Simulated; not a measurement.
SrLaTlCuO5: geometry relaxation (part 1 of 3)

SrLaTlCuO5 (9 atoms in the cell), computed with DFT PBE, scalar-relativistic, plane waves, PAW, spin-polarised.

The structure derives from a Materials Project entry. Figures and captions count atoms from 1; the log counts them from 0 in places.

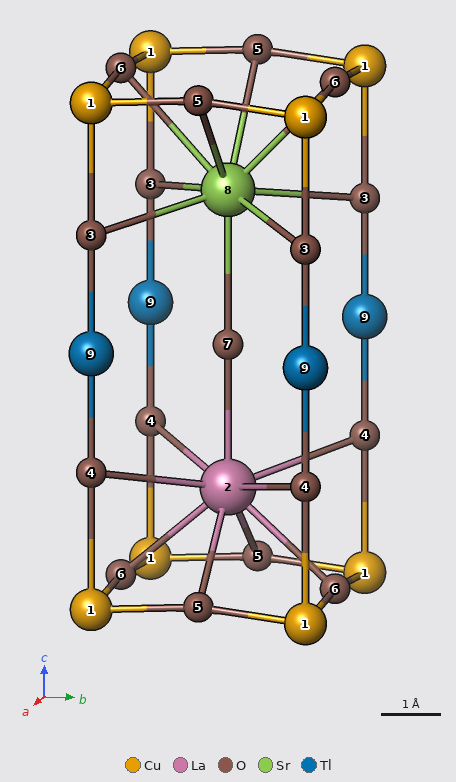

Figure 1. The structure as given in the input (ball-and-stick view of the cell of the calculation, seen slightly off an axis; atoms are numbered from 1 in the order of the input). An atom can appear more than once, as a periodic image.

## Input file
```yaml
crystal:
  lattice:
    - [3.82096663, 0.0, 0.0]
    - [0.0, 3.82096663, 0.0]
    - [0.0, 0.0, 8.96992072]
  atoms:
    - { symbol: Cu, position: [0.0, 0.0, 0.991492], spin: 0.19 }
    - { symbol: La, position: [0.5, 0.5, 0.196914] }
    - { symbol: O, position: [0.0, 0.0, 0.730475] }
    - { symbol: O, position: [0.0, 0.0, 0.262062] }
    - { symbol: O, position: [0.0, 0.5, 0.010205], spin: 0.05 }
    - { symbol: O, position: [0.5, 0.0, 0.010205], spin: 0.05 }
    - { symbol: O, position: [0.5, 0.5, 0.478354] }
    - { symbol: Sr, position: [0.5, 0.5, 0.783656] }
    - { symbol: Tl, position: [0.0, 0.0, 0.496638] }
basis:
  ecutwfc: 420
kpoints:
  mp_grid: { grid: [8, 8, 4] }
hamiltonian:
  xc: pbe
scf:
  occupations: { method: gaussian, width: 0.05 }
  lower_state_search: "off"
output:
  forces: true
  stress: true
  eigenvalues: true
  populations: true
  write_density: true
  write_potential: true
  elf: true
  volumetric_format: npy
magnetization:
  spin_polarized: true
relax:
  adjacent_minimum: "off"
  f_tol: 0.005
  max_steps: 80
  cell: { stress_tol: 0.05 }
```

Launch command:
```bash
dft run input.yaml --threads 8 --pin off --max-ram 14336MiB --backend cpu --events-out ev --progress --plain --runs-dir out
```

## The program's output
```
La: projections on atomic orbitals take those of the free atom [Kr 4d10] 4f0 5s2 5p6 5d1 6s2, of charge +0.00 (hamiltonian.pseudopotentials.projection_atoms); the dataset's partial waves leave at most 1.9e-5 of an orbital's norm unspanned inside its sphere
Engine: dft, x86_64-unknown-linux-gnu
Pseudopotentials: kind: paw
Pseudopotential: Cu, paw, valence charge 19, recommended cutoff 420 eV (normal), Cu.paw
Pseudopotential: La, paw, valence charge 11, recommended cutoff 420 eV (normal), La.paw
Pseudopotential: O, paw, valence charge 6, recommended cutoff 420 eV (normal), O.paw
Pseudopotential: Sr, paw, valence charge 10, recommended cutoff 420 eV (normal), Sr.paw
Pseudopotential: Tl, paw, valence charge 13, recommended cutoff 420 eV (normal), Tl.paw
Functional definition: PBE
  parameter kappa = 0.804
  parameter beta = 0.06672455060314922
  exchange = pbe_x(kappa = kappa, mu = beta*pi^2/3)
  correlation = pbe_c(beta = beta)
Crystal: 9 atoms, lattice volume = 130.959 Å³
Basis set: ecut = 420 eV, 2605 PW (Γ), exchange–correlation on 54×54×120 points (8 copies of the dense FFT grid, shifted against one another)
Bands: 51, of which v1, the nominal top of the filled ones, is band 42 counted from 1 (41 counted from 0)
Symmetry: 8 space group operations
Space group: P4mm (ITA 99), of the structure as read, at distance tolerance 5.1e-5 Å
Magnetic group: BNS 99.163 (UNI 823), of the structure as read, at distance tolerance 5.1e-5 Å
k-points: 45 of 256 (time reversal used)
Non-local potential: Cu, projectors of the file, l = 0: 3, l = 1: 2, l = 2: 3, l = 3: 1
Non-local potential: La, projectors of the file, l = 0: 3, l = 1: 2, l = 2: 2, l = 3: 3
Non-local potential: O, projectors of the file, l = 0: 2, l = 1: 2, l = 2: 1
Non-local potential: Sr, projectors of the file, l = 0: 3, l = 1: 2, l = 2: 2
Non-local potential: Tl, projectors of the file, l = 0: 2, l = 1: 2, l = 2: 2, l = 3: 1
PAW form: soft (Blöchl's): semilocal exchange-correlation on the pseudo side does not see the compensation charge
PAW one-centre angular grid: Cu, 590 points (default); XC on 64 Gauss nodes
PAW one-centre angular grid: La, 590 points (default); XC on 64 Gauss nodes
PAW one-centre angular grid: O, 110 points (default); XC on 64 Gauss nodes
PAW one-centre angular grid: Sr, 110 points (default); XC on 64 Gauss nodes
PAW one-centre angular grid: Tl, 590 points (default); XC on 64 Gauss nodes
Initial density: superposition of atomic densities (chi_scale 0.1, normalization cell, long waves kept (reshape's long-wave potential 0.44 eV rms))
Starting moments: Σ|m| = 0.29 μB on 3 of 9 sites
Initial wavefunctions: pseudopotential atomic-orbital guess
Functional: x = pbe(κ = 0.804, μ = 0.2195149727645171), c = pbe(β = 0.06672455060314922)
SCF iter   1: F=—  HF=-30708.591294 eV  |F-HF|=—  |Δ(HF+E_count)|=         —  Δρ=9.42e-2 (↑9.42e-2 ↓8.94e-2)  dr2=5.24e1  dr2_m=1.17e-2  M=0.096 μB ∫|m|=0.174 μB  β_m=0.30  ethr=3.10e-3  ⟨swp⟩=8.9  Hψ=19090  notcnv=0
preconditioner: auto → Kerker (q_TF=auto, 2.529 Å⁻¹)  [metal: Δε(μ)=0.013 eV  Ē_g=10.341 eV  σ=0.050 eV  W_gap=0.15  n_scr=38 (ndim 8)  ℏωp=27.3 eV  f_vac=0.000  D(μ)=6.67/eV (n_scr^D=56)]
spin=Collinear: Kerker preconditioning applied to the charge; magnetization (m = ρ↑ − ρ↓) channel mixes plain (no charge-response kernel on spin).
SCF iter   2: F=—  HF=-30707.812675 eV  |F-HF|=—  |Δ(HF+E_count)|=   7.79e-1  Δρ=5.38e-2 (↑4.55e-2 ↓5.38e-2)  dr2=7.19e0  dr2_m=2.78e-2  M=0.131 μB ∫|m|=0.139 μB  β_m=0.30  ethr=3.10e-3  ⟨swp⟩=3.6  Hψ=12297  notcnv=0  defer=111
SCF iter   3: F=—  HF=-30705.831666 eV  |F-HF|=—  |Δ(HF+E_count)|=    1.98e0  Δρ=1.62e-2 (↑1.61e-2 ↓1.62e-2)  dr2=1.59e0  dr2_m=6.77e-3  M=0.107 μB ∫|m|=0.121 μB  β_m=0.30  ethr=3.10e-3  ⟨swp⟩=2.9  Hψ=9811  notcnv=0  defer=198
SCF iter   4: F=—  HF=-30705.607337 eV  |F-HF|=—  |Δ(HF+E_count)|=   2.24e-1  Δρ=1.28e-2 (↑1.28e-2 ↓1.09e-2)  dr2=1.19e0  dr2_m=3.99e-3  M=0.100 μB ∫|m|=0.114 μB  β_m=0.30  ethr=1.91e-3  ⟨swp⟩=2.4  Hψ=6310  notcnv=0  defer=163
SCF iter   5: F=—  HF=-30705.382140 eV  |F-HF|=—  |Δ(HF+E_count)|=   2.25e-1  Δρ=6.87e-3 (↑5.32e-3 ↓6.87e-3)  dr2=2.29e-1  dr2_m=1.86e-3  M=0.115 μB ∫|m|=0.123 μB  β_m=0.30  ethr=1.44e-3  ⟨swp⟩=3.3  Hψ=8990  notcnv=0  defer=150
SCF iter   6: F=—  HF=-30705.372108 eV  |F-HF|=—  |Δ(HF+E_count)|=   1.00e-2  Δρ=3.99e-3 (↑3.33e-3 ↓3.99e-3)  dr2=1.03e-1  dr2_m=8.68e-4  M=0.117 μB ∫|m|=0.124 μB  β_m=1.00  ethr=2.75e-4  ⟨swp⟩=2.8  Hψ=6729  notcnv=0  defer=145
SCF iter   7: F=—  HF=-30705.366690 eV  |F-HF|=—  |Δ(HF+E_count)|=   5.42e-3  Δρ=2.29e-3 (↑2.25e-3 ↓2.29e-3)  dr2=5.20e-2  dr2_m=3.68e-6  M=0.119 μB ∫|m|=0.124 μB  β_m=0.30  ethr=1.24e-4  ⟨swp⟩=2.5  Hψ=7056  notcnv=0  defer=148
SCF iter   8: F=—  HF=-30705.355169 eV  |F-HF|=—  |Δ(HF+E_count)|=   1.15e-2  Δρ=1.52e-3 (↑1.42e-3 ↓1.52e-3)  dr2=1.79e-2  dr2_m=8.85e-6  M=0.119 μB ∫|m|=0.125 μB  β_m=0.30  ethr=6.26e-5  ⟨swp⟩=2.1  Hψ=6310  notcnv=0  defer=144
Mixer restart at iter 8: flushing history
spin-set hold released at iteration 8 (site moments contracting): the magnetisation degrees of freedom join the quasi-Newton model from the next iteration; the mixer history was flushed
SCF iter   9: F=—  HF=-30705.357177 eV  |F-HF|=—  |Δ(HF+E_count)|=   2.01e-3  Δρ=1.12e-3 (↑9.92e-4 ↓1.12e-3)  dr2=1.36e-2  dr2_m=1.21e-5  M=0.121 μB ∫|m|=0.126 μB  β_m=0.65  ethr=2.15e-5  ⟨swp⟩=2.0  Hψ=5408  notcnv=0  defer=144
SCF iter  10: F=—  HF=-30705.359295 eV  |F-HF|=—  |Δ(HF+E_count)|=   2.12e-3  Δρ=1.42e-3 (↑1.13e-3 ↓1.42e-3)  dr2=1.02e-2  dr2_m=3.24e-5  M=0.128 μB ∫|m|=0.132 μB  β_m=0.52  ethr=1.64e-5  ⟨swp⟩=2.7  Hψ=7453  notcnv=0  defer=144
SCF iter  11: F=—  HF=-30705.357732 eV  |F-HF|=—  |Δ(HF+E_count)|=   1.56e-3  Δρ=5.58e-4 (↑5.58e-4 ↓3.88e-4)  dr2=3.72e-3  dr2_m=1.86e-5  M=0.130 μB ∫|m|=0.134 μB  β_m=0.71  ethr=1.22e-5  ⟨swp⟩=2.1  Hψ=7584  notcnv=0  defer=136
SCF iter  12: F=—  HF=-30705.357736 eV  |F-HF|=—  |Δ(HF+E_count)|=   3.65e-6  Δρ=4.41e-4 (↑4.41e-4 ↓3.33e-4)  dr2=2.32e-3  dr2_m=8.30e-6  M=0.132 μB ∫|m|=0.137 μB  β_m=0.85  ethr=4.49e-6  ⟨swp⟩=2.1  Hψ=5625  notcnv=0  defer=128
SCF iter  13: F=—  HF=-30705.357472 eV  |F-HF|=—  |Δ(HF+E_count)|=   2.63e-4  Δρ=4.49e-4 (↑4.49e-4 ↓4.43e-4)  dr2=1.46e-3  dr2_m=1.18e-7  M=0.135 μB ∫|m|=0.140 μB  β_m=0.68  ethr=2.80e-6  ⟨swp⟩=2.0  Hψ=7234  notcnv=0  defer=128
SCF iter  14: F=—  HF=-30705.357188 eV  |F-HF|=—  |Δ(HF+E_count)|=   2.84e-4  Δρ=1.26e-4 (↑1.26e-4 ↓1.13e-4)  dr2=5.56e-5  dr2_m=2.33e-7  M=0.137 μB ∫|m|=0.142 μB  β_m=0.73  ethr=1.76e-6  ⟨swp⟩=2.0  Hψ=5939  notcnv=0  defer=128
SCF iter  15: F=—  HF=-30705.357103 eV  |F-HF|=—  |Δ(HF+E_count)|=   8.49e-5  Δρ=7.96e-5 (↑7.96e-5 ↓6.71e-5)  dr2=3.24e-5  dr2_m=2.94e-7  M=0.137 μB ∫|m|=0.142 μB  β_m=0.78  ethr=6.70e-8  ⟨swp⟩=2.0  Hψ=7581  notcnv=0  defer=132
SCF iter  16: F=—  HF=-30705.357105 eV  |F-HF|=—  |Δ(HF+E_count)|=   1.63e-6  Δρ=4.45e-5 (↑4.45e-5 ↓3.46e-5)  dr2=9.88e-6  dr2_m=1.21e-7  M=0.137 μB ∫|m|=0.142 μB  β_m=0.77  ethr=3.91e-8  ⟨swp⟩=2.0  Hψ=6390  notcnv=0  defer=132
SCF iter  17: F=—  HF=-30705.357104 eV  |F-HF|=—  |Δ(HF+E_count)|=   5.11e-7  Δρ=2.07e-5 (↑1.93e-5 ↓2.07e-5)  dr2=2.52e-6  dr2_m=9.28e-8  M=0.137 μB ∫|m|=0.142 μB  β_m=0.74  ethr=1.19e-8  ⟨swp⟩=2.0  Hψ=7072  notcnv=0  defer=132
SCF iter  18: F=—  HF=-30705.357104 eV  |F-HF|=—  |Δ(HF+E_count)|=   8.64e-8  Δρ=1.37e-5 (↑9.92e-6 ↓1.37e-5)  dr2=6.23e-7  dr2_m=5.70e-8  M=0.137 μB ∫|m|=0.142 μB  β_m=0.77  ethr=3.04e-9  ⟨swp⟩=2.0  Hψ=7454  notcnv=0  defer=132
SCF iter  19: F=—  HF=-30705.357104 eV  |F-HF|=—  |Δ(HF+E_count)|=   7.89e-8  Δρ=1.42e-5 (↑1.42e-5 ↓8.51e-6)  dr2=6.25e-7  dr2_m=1.32e-8  M=0.136 μB ∫|m|=0.142 μB  β_m=0.61  ethr=7.51e-10  ⟨swp⟩=2.0  Hψ=8141  notcnv=0  defer=132
iter 20 did not close the SCF: its close was put off for a magnetic moment that had not settled (scf_convergence_deferred on its scf_iter line)
SCF iter  20: F=-30705.357104 eV  HF=-30705.357104 eV  |F-HF|=7.90e-8  |Δ(HF+E_count)|=   9.43e-8  Δρ=5.29e-6 (↑2.22e-6 ↓5.29e-6)  dr2=8.42e-8  dr2_m=5.50e-9  M=0.136 μB ∫|m|=0.142 μB  β_m=0.62  ethr=1.20e-10  ⟨swp⟩=16.1  Hψ=39207  notcnv=0
iter 21 did not close the SCF: its close was put off for a magnetic moment that had not settled (scf_convergence_deferred on its scf_iter line)
SCF iter  21: F=-30705.357104 eV  HF=-30705.357104 eV  |F-HF|=1.47e-8  |Δ(HF+E_count)|=   6.07e-9  Δρ=1.50e-6 (↑1.50e-6 ↓1.23e-6)  dr2=2.14e-8  dr2_m=1.09e-9  M=0.136 μB ∫|m|=0.142 μB  β_m=0.75  ethr=1.01e-10  ⟨swp⟩=6.2  Hψ=29422  notcnv=0
SCF iter  22: F=-30705.357104 eV  HF=-30705.357104 eV  |F-HF|=7.48e-9  |Δ(HF+E_count)|=  3.02e-10  Δρ=8.29e-7 (↑8.16e-7 ↓8.29e-7)  dr2=8.92e-9  dr2_m=6.06e-11  M=0.136 μB ∫|m|=0.142 μB  ethr=2.57e-11  ⟨swp⟩=5.7  Hψ=27583  notcnv=0
SCF 1 converged in 22 iterations: F = -30705.357104 eV  dr2 = 8.92e-9
  greatest PAW one-centre occupation: 1.000 electrons in one spin orbital (limit 2), on the Cu atom at site 0 (counted from 0), in its partial waves of l = 0
relax step   1: F+E_penalty+E_count = -30705.35710424 eV  Δ(F+E_penalty+E_count) = +0.000e0 eV  max|allowed force component| = 4.721e-2 eV/Å  Δτ_max = 0.0000 Å  P = -1.241 GPa  Ω = 130.959 Å³  (22 SCF iters, dr2 threshold 1.00e-7 eV, accepted)
Crystal: 9 atoms, lattice volume = 129.225 Å³
Basis set: ecut = 420 eV, 2501 PW (Γ), exchange–correlation on 54×54×120 points (8 copies of the dense FFT grid, shifted against one another)
Initial density: handed on by an earlier stage of this run
Starting moments: Σ|m| = 0.29 μB on 3 of 9 sites; this step starts from the density that it was given
Initial wavefunctions: those handed on with the density
iter 1 solved again at ethr=1.10e-5 eV; its pass at ethr=3.10e-3 eV (dr2=9.15e-3 eV) is discarded
```

Cost: the PBE cell relaxation behind this (9 atoms in its input) took 70 s on 8 threads of Intel Xeon 6975P-C (Granite Rapids), with a peak memory of 1 GiB. The host was shared, so the time is rough. The program was a development build.
